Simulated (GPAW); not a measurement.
**TlBr (Fm-3m): G0W0 on several meshes in GPAW**

Wanted: mesh dependence and cost of G0W0 for TlBr (Fm-3m).

Main program and level: GPAW 26.7.0; LDA and many-body steps on it, plane waves.

## Step 1: The starting structure

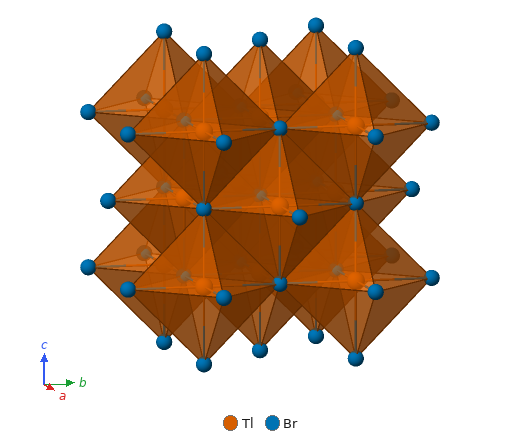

The starting structure, seen slightly off an axis (thallium orange, bromine blue). This picture shows the conventional cell, with its axes. Some periodic images of atoms are drawn too.

Structure file:

```xyz
2
Lattice="0.0000 3.3420 3.3420 3.3420 0.0000 3.3420 3.3420 3.3420 0.0000" Properties=species:S:1:pos:R:3 pbc="T T T"
Tl    0.0000    0.0000    0.0000
Br    3.3420    3.3420    3.3420
```

The cell and positions are those that the Materials Project relaxed with its own functionals (PBE, PBE+U or r2SCAN), kept fixed. This is not the form that TlBr usually takes at ambient conditions. Spin-orbit coupling is left out unless a step names it.

## Step 2: Empty states on the mesh, 4×4×4 mesh, 353 bands

This step: GPAW 26.7.0; DFT, LDA, plane waves, PAW.

The sums over transitions need many empty states on a uniform mesh; this step solves for them.

Contents of run.py:

```python
import json
import numpy as np
from gpaw.mpi import world
from gpaw import GPAW

calc = GPAW('gs.gpw').fixed_density(kpts={'size': (4, 4, 4), 'gamma': True},
    parallel={'domain': 1, 'band': 1},
    txt='nscf.txt')
calc.diagonalize_full_hamiltonian(nbands=353)
calc.write('full.gpw', mode='all')
res = {}
kpts = calc.get_ibz_k_points()
res['kpts'] = kpts
res['eigenvalues'] = [calc.get_eigenvalues(kpt=k) for k in range(len(kpts))]
res['n_electrons'] = calc.get_number_of_electrons()

if world.rank == 0:
    with open('result.json', 'w') as f:
        json.dump(res, f, default=lambda x: x.tolist())
```

Launch:

```bash
mpirun -n 4 gpaw python run.py
```

Numbers of over 12 decimals in the logs are rounded to 6 here.

The log of the run:

```text
Diagonalizing LCAO Hamiltonian
Converting LCAO to pw mode
convergence criteria:
- Maximum integral of absolute [eigenst]ate change: 4e-08 eV^2 / valence electron
maximum number of iterations: 100

SCF iterations
|iter     |     time |      energy | eigst |  dens |
|iter:   1|  |             | +1.05 |       |
|iter:   2|  |             | +0.39 |       |
|iter:   3|  |             | -0.26 |       |
[...]
|iter:   7|  |             | -6.07 |       |
|iter:   8|  |             | -6.97 |       |
|iter:   9|  |             | -7.85c|       |
SCF steps: 9
  __  _  _
 | _ |_)|_||  |
 |__||  | ||/\| - 26.7.0

Input parameters:
  mode=PW(ecut=450.000000),
  convergence={'density': 1e-06, 'bands': -3},
  gpts=array([24, 24, 24]),
  kpts=MonkhorstPack(size=(4, 4, 4), gamma=True),
  maxiter=100,
  nbands=17,
  occupations=Occupations(name='fermi-dirac', width=0.001, fixmagmom=False),
  parallel={'domain': 1, 'band': 1},
  xc=XC(name='LDA')
Matrix size: 1639x1639
# Writing to full.gpw (mode='all')
  [... matrices ...]

timing:  # [seconds]
  Total: 9.569  # ━━━━━━━━━━━━━━━━━━━━━━━━━━━━━━━━━━━━━━━━━━━━━━━━━━━━━━━━━━━
```

It took 14 s on 4 MPI ranks of Arm Neoverse V1, shared host; peak memory 1.5 GiB; 54 s of CPU time.

Numbers from this step:

- gap: 1.916 eV
- k of the valence top: 0.5, 0.5, 0.5
- k of the conduction bottom: 0.5, 0.5, 0.5
- least direct gap: 1.916 eV
- k points computed: 8
- lowest point of the top converged band, above the valence top: 153.0603 eV

On this mesh the gap is 1.916 eV.

## Step 3: 4×4×4

G0W0 replaces the xc potential by the self-energy, built once from these orbitals. Only a window of levels is corrected, while the sums run over the empty bands that the input names.

This step: G0W0 on LDA, plane waves, PAW.

Contents of run.py:

```python
import json
import numpy as np
from gpaw.mpi import world
from gpaw.response.g0w0 import G0W0

gw = G0W0('full.gpw',
    filename='gw',
    kpts=[0, 7],
    bands=(8, 12),
    ecut=96,
    nbands=159,
    integrate_gamma='WS',
    ppa=True)
gw.calculate()
res = {mode: {k: v for k, v in r.items() if k != 'sigma_eskwn'}
       for mode, r in gw.all_results.items()}

if world.rank == 0:
    with open('result.json', 'w') as f:
        json.dump(res, f, default=lambda x: x.tolist())
```

Launch:

```bash
mpirun -n 4 gpaw python run.py
```

The log of the run:

```text
Using integrator: PointIntegrator
FrequencyGridDescriptor(from 0.000+0.000j to 0.000+27.211j eV, 2 points)
Nonperiodic BCs:  [False False False]
Using integrator: PointIntegrator
FrequencyGridDescriptor(from 0.000+0.000j to 0.000+27.211j eV, 2 points)
Nonperiodic BCs:  [False False False]
  ___  _ _ _
 |   || | | |
 | | || | | |
 |__ ||_____|
 |___|

BZ k-points: Symmetries present (total): 48

  [... matrices ...]
64 k-points: 4 x 4 x 4 Monkhorst-Pack grid + [1/8,1/8,1/8]
8 k-points in the irreducible part of the Brillouin zone
       k-points in crystal coordinates                weights
   0:     0.00000000    0.00000000    0.00000000          1/64
   1:     0.25000000    0.25000000    0.00000000          6/64
   2:     0.25000000    0.25000000    0.25000000          8/64
   3:     0.50000000    0.25000000   -0.25000000          6/64
   4:     0.50000000    0.25000000    0.25000000         12/64
   5:     0.50000000    0.50000000    0.00000000          3/64
   6:     0.50000000    0.50000000    0.25000000         24/64
   7:     0.50000000    0.50000000    0.50000000          4/64

Distributing spins, k-points and bands (1 x 2 x 4) over 4 processes
Number of blocks: 1

Quasi particle states:
k-points (IBZ indices): [0, 7]
Band range: (8, 12)
  [... matrices ...]
Computational parameters:
Plane wave cut-off: 96 eV
Number of bands: 159
Coulomb cutoff: None
Broadening: 0.1 eV

fxc modes: GW
Kernel: RPA
Using Godby-Needs plasmon-pole approximation:
  Fitting energy: i*E0, E0 = 1.000 Hartree
Summing all q:

Calculating screened Coulomb potential
No Coulomb truncation
FrequencyGridDescriptor(from 0.000+0.000j to 0.000+27.211j eV, 2 points)
Removing empty qpoint cache files...

Calculating chi0 body with:
    Ground state adapter containing:
    Number of spins: 1
    Number of kpoints: 64
    Number of irreducible kpoints: 8
    Number of completely occupied states: 10
    Number of partially occupied states: 10
    Occupied states memory: 2.109375 M / cpu

    Linear response parametrization:
    q_c: [0.0, 0.0, 0.0]
    Number of frequency points: 2
    Planewave cutoff: 96.0
    Number of bands: 159
    Number of planewaves: 169
    Broadening (eta): 1e-06
    comm.size: 4
    kncomm.size: 4
    blockcomm.size: 1

    Memory estimate of potentially large arrays:
        chi0_wGG: 0.871613 M / cpu
Integrating chi0 body.

Symmetries of q_c:
    Direct symmetries (Uq -> q): 48
    Indirect symmetries (TUq -> q): 0
In total 48 allowed symmetries.

  [... matrices ...]
8 groups of equivalent kpoints. 87.5% reduction.

Integral kind: response function
Integrating chi0 head and wings.

Symmetries of q_c:
    Direct symmetries (Uq -> q): 48
    Indirect symmetries (TUq -> q): 0
In total 48 allowed symmetries.

  [... matrices ...]
8 groups of equivalent kpoints. 87.5% reduction.

Integral kind: response function wings

Calculating chi0 body with:
    Ground state adapter containing:
    Number of spins: 1
    Number of kpoints: 64
    Number of irreducible kpoints: 8
    Number of completely occupied states: 10
    Number of partially occupied states: 10
    Occupied states memory: 2.109375 M / cpu

    Linear response parametrization:
[... the further q-points ...]

Results:
f:      Occupation numbers
eps:     KS-eigenvalues [eV]
vxc:     KS vxc [eV]
exx:     Exact exchange [eV]
sigma:   Self-energies [eV]
dsigma:  Self-energy derivatives
Z:       Renormalization factors
qp:      QP-energies [eV]

k-point 0 (0): (0.000, 0.000, 0.000)                GW
band       f     eps     vxc     exx   sigma  dsigma       Z      qp
                                                                   GW
   8   1.000   0.030 -15.401 -18.894   2.502  -0.283   0.779  -0.743
   9   1.000   0.030 -15.401 -18.894   2.502  -0.283   0.779  -0.743
  10   0.000   7.614 -12.300  -7.053  -3.877  -0.240   0.807   8.719
  11   0.000   7.614 -12.300  -7.053  -3.877  -0.240   0.807   8.719

k-point 1 (7): (0.500, 0.500, 0.500)                GW
band       f     eps     vxc     exx   sigma  dsigma       Z      qp
                                                                   GW
   8   1.000   0.193 -16.008 -19.455   2.463  -0.279   0.782  -0.576
   9   1.000   1.627 -17.056 -18.940   1.272  -0.250   0.800   1.137
  10   0.000   3.543  -9.587  -5.773  -3.048  -0.204   0.830   4.179
  11   0.000   5.588 -10.707  -6.330  -3.329  -0.213   0.824   6.452
```

Elapsed: 44 s, on 4 MPI ranks; peak memory 1.3 GiB; 2.9 min of CPU time.

Numbers from this step:

* G0W0 gap on the points computed: 3.042 eV
* least direct G0W0 gap on the computed points: 3.042 eV
* Z at the valence top: 0.8002
* Z at the conduction bottom: 0.8305
* starting gap on the mesh: 1.916 eV
* k of the valence top: 0.5, 0.5, 0.5
* k of the conduction bottom: 0.5, 0.5, 0.5

The gap on the mesh goes from 1.92 eV to 3.04 eV, a correction of +1.13 eV.

## Step 4: Empty states on the mesh, 2×2×2 mesh, 169 bands

This step: DFT, LDA, plane waves, PAW.

Contents of run.py:

```python
import json
import numpy as np
from gpaw.mpi import world
from gpaw import GPAW

calc = GPAW('gs.gpw').fixed_density(kpts={'size': (2, 2, 2), 'gamma': True},
    parallel={'domain': 1, 'band': 1},
    txt='nscf.txt')
calc.diagonalize_full_hamiltonian(nbands=169)
calc.write('full.gpw', mode='all')
res = {}
kpts = calc.get_ibz_k_points()
res['kpts'] = kpts
res['eigenvalues'] = [calc.get_eigenvalues(kpt=k) for k in range(len(kpts))]
res['n_electrons'] = calc.get_number_of_electrons()

if world.rank == 0:
    with open('result.json', 'w') as f:
        json.dump(res, f, default=lambda x: x.tolist())
```

Launch:

```bash
mpirun -n 3 gpaw python run.py
```

The log of the run:

```text
Diagonalizing LCAO Hamiltonian
Converting LCAO to pw mode
convergence criteria:
- Maximum integral of absolute [eigenst]ate change: 4e-08 eV^2 / valence electron
maximum number of iterations: 100

SCF iterations
|iter     |     time |      energy | eigst |  dens |
|iter:   1|  |             | +1.03 |       |
|iter:   2|  |             | -0.64 |       |
|iter:   3|  |             | -0.68 |       |
[...]
|iter:   7|  |             | -5.72 |       |
|iter:   8|  |             | -6.55 |       |
|iter:   9|  |             | -7.53c|       |
SCF steps: 9
  __  _  _
 | _ |_)|_||  |
 |__||  | ||/\| - 26.7.0

Input parameters:
  mode=PW(ecut=450.000000),
  convergence={'density': 1e-06, 'bands': -3},
  gpts=array([24, 24, 24]),
  kpts=MonkhorstPack(size=(2, 2, 2), gamma=True),
  maxiter=100,
  nbands=17,
  occupations=Occupations(name='fermi-dirac', width=0.001, fixmagmom=False),
  parallel={'domain': 1, 'band': 1},
  xc=XC(name='LDA')
Matrix size: 1639x1639
# Writing to full.gpw (mode='all')
  [... matrices ...]

timing:  # [seconds]
  Total: 4.475  # ━━━━━━━━━━━━━━━━━━━━━━━━━━━━━━━━━━━━━━━━━━━━━━━━━━━━━━━━━━━
```

Run time: 8.2 s. Hardware: 3 MPI ranks; peak memory 0.97 GiB.

Numbers from this step:

```
gap                                                           : 1.916 eV
k of the valence top                                          : 0.5, 0.5, 0.5
k of the conduction bottom                                    : 0.5, 0.5, 0.5
least direct gap                                              : 1.916 eV
k points computed                                             : 3
lowest point of the top converged band, above the valence top : 89.1096 eV
```

On this mesh the gap is 1.916 eV.

## Step 5: 2×2×2

This step: G0W0 on LDA, plane waves, PAW.

Contents of run.py:

```python
import json
import numpy as np
from gpaw.mpi import world
from gpaw.response.g0w0 import G0W0

gw = G0W0('full.gpw',
    filename='gw',
    kpts=[0, 2],
    bands=(8, 12),
    ecut=96,
    nbands=159,
    integrate_gamma='WS',
    ppa=True)
gw.calculate()
res = {mode: {k: v for k, v in r.items() if k != 'sigma_eskwn'}
       for mode, r in gw.all_results.items()}

if world.rank == 0:
    with open('result.json', 'w') as f:
        json.dump(res, f, default=lambda x: x.tolist())
```

Launch:

```bash
mpirun -n 4 gpaw python run.py
```

The log of the run:

```text
Using integrator: PointIntegrator
FrequencyGridDescriptor(from 0.000+0.000j to 0.000+27.211j eV, 2 points)
Nonperiodic BCs:  [False False False]
Using integrator: PointIntegrator
FrequencyGridDescriptor(from 0.000+0.000j to 0.000+27.211j eV, 2 points)
Nonperiodic BCs:  [False False False]
  ___  _ _ _
 |   || | | |
 | | || | | |
 |__ ||_____|
 |___|

BZ k-points: Symmetries present (total): 48

  [... matrices ...]
8 k-points: 2 x 2 x 2 Monkhorst-Pack grid + [1/4,1/4,1/4]
3 k-points in the irreducible part of the Brillouin zone
       k-points in crystal coordinates                weights
   0:     0.00000000    0.00000000    0.00000000          1/8
   1:     0.50000000    0.50000000    0.00000000          3/8
   2:     0.50000000    0.50000000    0.50000000          4/8

Distributing spins, k-points and bands (1 x 2 x 4) over 4 processes
Number of blocks: 1

Quasi particle states:
k-points (IBZ indices): [0, 2]
Band range: (8, 12)
  [... matrices ...]
Computational parameters:
Plane wave cut-off: 96 eV
Number of bands: 159
Coulomb cutoff: None
Broadening: 0.1 eV

fxc modes: GW
Kernel: RPA
Using Godby-Needs plasmon-pole approximation:
  Fitting energy: i*E0, E0 = 1.000 Hartree
Summing all q:

Calculating screened Coulomb potential
No Coulomb truncation
FrequencyGridDescriptor(from 0.000+0.000j to 0.000+27.211j eV, 2 points)
Removing empty qpoint cache files...

Calculating chi0 body with:
    Ground state adapter containing:
    Number of spins: 1
    Number of kpoints: 8
    Number of irreducible kpoints: 3
    Number of completely occupied states: 10
    Number of partially occupied states: 10
    Occupied states memory: 2.109375 M / cpu

    Linear response parametrization:
    q_c: [0.0, 0.0, 0.0]
    Number of frequency points: 2
    Planewave cutoff: 96.0
    Number of bands: 159
    Number of planewaves: 169
    Broadening (eta): 1e-06
    comm.size: 4
    kncomm.size: 4
    blockcomm.size: 1

    Memory estimate of potentially large arrays:
        chi0_wGG: 0.871613 M / cpu
Integrating chi0 body.

Symmetries of q_c:
    Direct symmetries (Uq -> q): 48
    Indirect symmetries (TUq -> q): 0
In total 48 allowed symmetries.

  [... matrices ...]
3 groups of equivalent kpoints. 62.5% reduction.

Integral kind: response function
Integrating chi0 head and wings.

Symmetries of q_c:
    Direct symmetries (Uq -> q): 48
    Indirect symmetries (TUq -> q): 0
In total 48 allowed symmetries.

  [... matrices ...]
3 groups of equivalent kpoints. 62.5% reduction.

Integral kind: response function wings

Calculating chi0 body with:
    Ground state adapter containing:
    Number of spins: 1
    Number of kpoints: 8
    Number of irreducible kpoints: 3
    Number of completely occupied states: 10
    Number of partially occupied states: 10
    Occupied states memory: 2.109375 M / cpu

    Linear response parametrization:
[... the further q-points ...]

Results:
f:      Occupation numbers
eps:     KS-eigenvalues [eV]
vxc:     KS vxc [eV]
exx:     Exact exchange [eV]
sigma:   Self-energies [eV]
dsigma:  Self-energy derivatives
Z:       Renormalization factors
qp:      QP-energies [eV]

k-point 0 (0): (0.000, 0.000, 0.000)                GW
band       f     eps     vxc     exx   sigma  dsigma       Z      qp
                                                                   GW
   8   1.000   0.030 -15.401 -19.130   2.740  -0.288   0.776  -0.738
   9   1.000   0.030 -15.401 -19.130   2.740  -0.288   0.776  -0.737
  10   0.000   7.614 -12.300  -7.014  -4.003  -0.252   0.799   8.639
[...]
k-point 1 (2): (0.500, 0.500, 0.500)                GW
band       f     eps     vxc     exx   sigma  dsigma       Z      qp
                                                                   GW
[...]
10   0.000   3.543  -9.587  -5.471  -3.404  -0.219   0.821   4.126
  11   0.000   5.588 -10.707  -6.125  -3.587  -0.225   0.816   6.400
```

Run time: 8.9 s. Hardware: 4 MPI ranks; peak memory 1.3 GiB; 35 s of CPU time.

This step gave:

- G0W0 gap on the points computed: 2.983 eV
- least direct G0W0 gap on the computed points: 2.983 eV
- Z at the valence top: 0.7941
- Z at the conduction bottom: 0.8206
- starting gap on the mesh: 1.916 eV
- k of the valence top: 0.5, 0.5, 0.5
- k of the conduction bottom: 0.5, 0.5, 0.5

Against G0W0 in GPAW (4×4×4 mesh, 159 bands, screening to 96 eV, Godby-Needs plasmon pole), the gap moves by −0.059 eV.

## Step 6: Side by side

Times are wall times on 4 MPI ranks of Arm Neoverse V1, shared host, good to a factor of about two.

```tsv
run	mesh	bands	screening cutoff (eV)	DFT gap (eV)	gap on the mesh (eV)	direct (eV)	time
4×4×4	4×4×4	159	96	1.916	3.042	3.042	44 s
2×2×2	2×2×2	159	96	1.916	2.983	2.983	8.9 s
```

## Step 7: Summary of results

| Property | Result |
| --- | --- |
| 4×4×4 | 3.042 eV |
| 2×2×2 | 2.983 eV |
| known limits | not at the basis limit; no spin-orbit coupling; coarse k mesh |

**Reading.** 2×2×2: −0.059 eV against 4×4×4. Bands and cutoff are finite, so the gap is not at the basis limit. The miss can reach some tenths of an eV and take either sign; the mesh is an error of its own. These stock PAW sets were not made for GW; the filled d or f shell of Br lies in the frozen core, which bears on start and correction. In the G0W0 runs levels were corrected at 2 k points alone, so a gap called «on the mesh» is the least over those, and an edge elsewhere would be missed. Where an edge is built on 6p states of lead, bismuth or thallium, scalar-relativistic gaps usually stand too wide, by a few tenths to over one eV. The many-body steps are scalar-relativistic: spin-orbit coupling is not in them.

[Paths, hosts, dates, memory and timing lines, banners, echoed tables and standing remarks are left out of the program output.]

[Logs are printed without paths, hosts, clocks, repeated set-up lines and the standing remarks that a program may print on its own settings, such as how far it seeks lower states.]

[Runs of the session that timed out or met a known fault of the program may be left out.]

[Hosts, paths, dates, database ids (printed as entryN), source tags and the programs' standing remarks are cut or masked in the printed files.]
